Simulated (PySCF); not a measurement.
# CF (SMILES [C]F) at UB3LYP/cc-pVTZ

Aim: the vertical ionisation energy of CF at UB3LYP/cc-pVTZ, from 2 runs. The job is set up through a Python script.

The calculation is run with PySCF 2.14.0.

4 further runs of the same task are left out: 4 set aside as unsound or not needed. Runs told in other sessions of the task aren't counted.

### 1 The system as given

The species is CF (2 atoms), meant as a doublet with charge 0. SMILES: `[C]F`. Geometry: relaxed at GFN2-xTB.

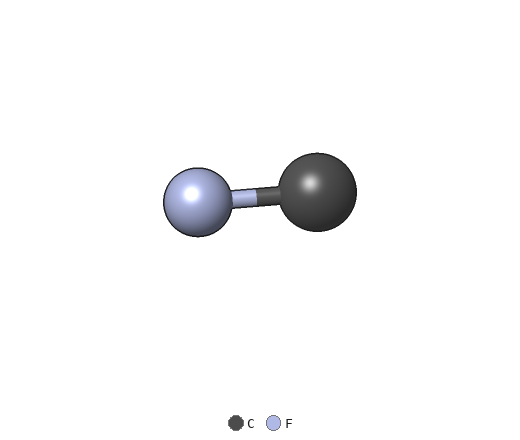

Viewed from a chosen angle; carbon dark grey, fluorine light blue.

### 2 A single-point energy at UB3LYP/cc-pVTZ

input.py

```python
from pyscf import gto, dft

molecule = gto.Mole()
molecule.atom = '''
C      0.000000     0.000000     0.000000
F      0.000000     0.000000     1.274400
'''
molecule.charge = 0
molecule.basis = 'cc-pvtz'
molecule.spin = 1
molecule.max_memory = 1860
molecule.verbose = 4
molecule.build()

mf = dft.UKS(molecule)
mf.xc = 'b3lyp'
mf.conv_tol = 1e-10
mf.grids.level = 5
mf.kernel()
if not mf.converged:
    mf = mf.newton().run(mf.mo_coeff, mf.mo_occ)

etot = mf.e_tot
print('E = %.10f Eh' % etot)
```

The run is started by

```console
$ OMP_NUM_THREADS=1 python input.py
```

Output:

```text
PySCF version 2.14.0

[INPUT] num. atoms = 2
[INPUT] num. electrons = 15
[INPUT] charge = 0
[INPUT] spin (= nelec alpha-beta = 2S) = 1
[INPUT] symmetry False subgroup None
[INPUT] Mole.unit = angstrom
[INPUT] Symbol           X                Y                Z      unit          X                Y                Z       unit  Magmom
[INPUT]  1 C      0.000000000000   0.000000000000   0.000000000000 AA    0.000000000000   0.000000000000   0.000000000000 Bohr   0.0
[INPUT]  2 F      0.000000000000   0.000000000000   1.274400000000 AA    0.000000000000   0.000000000000   2.408266973146 Bohr   0.0

nuclear repulsion = 22.4227631745763
number of shells = 18
number of NR pGTOs = 84
number of NR cGTOs = 60
basis = cc-pvtz
ecp = {}

******** <class 'pyscf.dft.uks.UKS'> ********
method = UKS
initial guess = minao
damping factor = 0
level_shift factor = 0
DIIS = <class 'pyscf.scf.diis.CDIIS'>
diis_start_cycle = 1
diis_space = 8
diis_damp = 0
SCF conv_tol = 1e-10
SCF conv_tol_grad = None
SCF max_cycles = 50
direct_scf = True
direct_scf_tol = 1e-13
number electrons alpha = 8  beta = 7
XC library pyscf.dft.libxc version 7.0.0
    S. Lehtola, C. Steigemann, M. J.T. Oliveira, and M. A.L. Marques.,  SoftwareX 7, 1–5 (2018)
XC functionals = b3lyp
    P. J. Stephens, F. J. Devlin, C. F. Chabalowski, and M. J. Frisch.,  J. Phys. Chem. 98, 11623 (1994)
radial grids:
    Treutler-Ahlrichs [JCP 102, 346 (1995); DOI:10.1063/1.469408] (M4) radial grids

becke partition: Becke, JCP 88, 2547 (1988); DOI:10.1063/1.454033
pruning grids: <function nwchem_prune>
grids dens level: 5
symmetrized grids: False
atomic radii adjust function: <function treutler_atomic_radii_adjust>
small_rho_cutoff = 0
Set gradient conv threshold to 1e-05
tot grids = 86856
init E= -137.949992355774

[... the frontier-level lines of each cycle are left out ...]



cycle= 1 E= -137.806606652618  delta_E= 0.143  |g|= 0.281  |ddm|= 0.903
cycle= 2 E= -137.750149777053  delta_E= 0.0565  |g|= 0.522  |ddm|= 0.32
cycle= 3 E= -137.834179888185  delta_E= -0.084  |g|= 0.0563  |ddm|=  0.2
cycle= 4 E= -137.835201807146  delta_E= -0.00102  |g|= 0.00936  |ddm|= 0.0295
cycle= 5 E= -137.835250127796  delta_E= -4.83e-05  |g|= 0.00302  |ddm|= 0.0119
cycle= 6 E= -137.835255513338  delta_E= -5.39e-06  |g|= 0.000486  |ddm|= 0.00332
cycle= 7 E= -137.835255691272  delta_E= -1.78e-07  |g|= 0.000131  |ddm|= 0.000595
cycle= 8 E= -137.835255703622  delta_E= -1.23e-08  |g|= 2.84e-05  |ddm|= 0.000126
cycle= 9 E= -137.83525570441  delta_E= -7.89e-10  |g|= 5.31e-06  |ddm|= 3.13e-05
cycle= 10 E= -137.835255704443  delta_E= -3.24e-11  |g|= 1.48e-06  |ddm|= 6.71e-06
Extra cycle  E= -137.835255704443  delta_E=    0  |g|= 2.54e-06  |ddm|= 1.76e-06
converged SCF energy = -137.835255704443  <S^2> = 0.75356476  2S+1 = 2.0035616
E = -137.8352557044 Eh
```

It took 6.3 s on 1 thread of Arm Neoverse V1, shared host; peak memory 0.29 GiB.

### 3 The singlet cation at the same level

run.py

```python
from pyscf import gto, dft

mol = gto.Mole()
mol.atom = '''
C        0.000000       0.000000       0.000000
F        0.000000       0.000000       1.274400
'''
mol.basis = 'cc-pvtz'
mol.spin = 0
mol.max_memory = 1860
mol.charge = 1
mol.verbose = 3
mol.build()

calc0 = dft.RKS(mol, xc='b3lyp')
calc0.conv_tol = 1e-10
calc0.grids.level = 5
calc0.kernel()
if not calc0.converged:
    calc0 = calc0.newton().run(calc0.mo_coeff, calc0.mo_occ)

e_final = calc0.e_tot
print('E = %.10f Eh' % e_final)
```

The run is started by

```console
$ OMP_NUM_THREADS=1 python run.py
```

Output:

```text
converged SCF energy = -137.47221292953
E = -137.4722129295 Eh
```

Wall time 3.3 s (1 thread of Arm Neoverse V1, shared host); peak memory 0.28 GiB.

### 4 What came out

At UB3LYP/cc-pVTZ:

| quantity | value |
| --- | --- |
| doublet CF: total energy | -137.83526 Eh |
| doublet CF: dipole moment | 0.77 D |
| doublet CF: HOMO energy (highest over α and β) | -5.93 eV |
| doublet CF: LUMO energy (lowest over α and β) | -2.98 eV |
| doublet CF: ⟨S²⟩ | 0.754 |
| singlet cation: total energy | -137.47221 Eh |
| singlet cation: HOMO energy | -22.11 eV |
| singlet cation: LUMO energy | -13.79 eV |
| singlet cation: HOMO–LUMO gap | 8.32 eV |
| vertical ionisation energy (to the singlet cation) | 9.879 eV |

In words: Removing an electron at fixed nuclei costs 9.88 eV (228 kcal/mol).
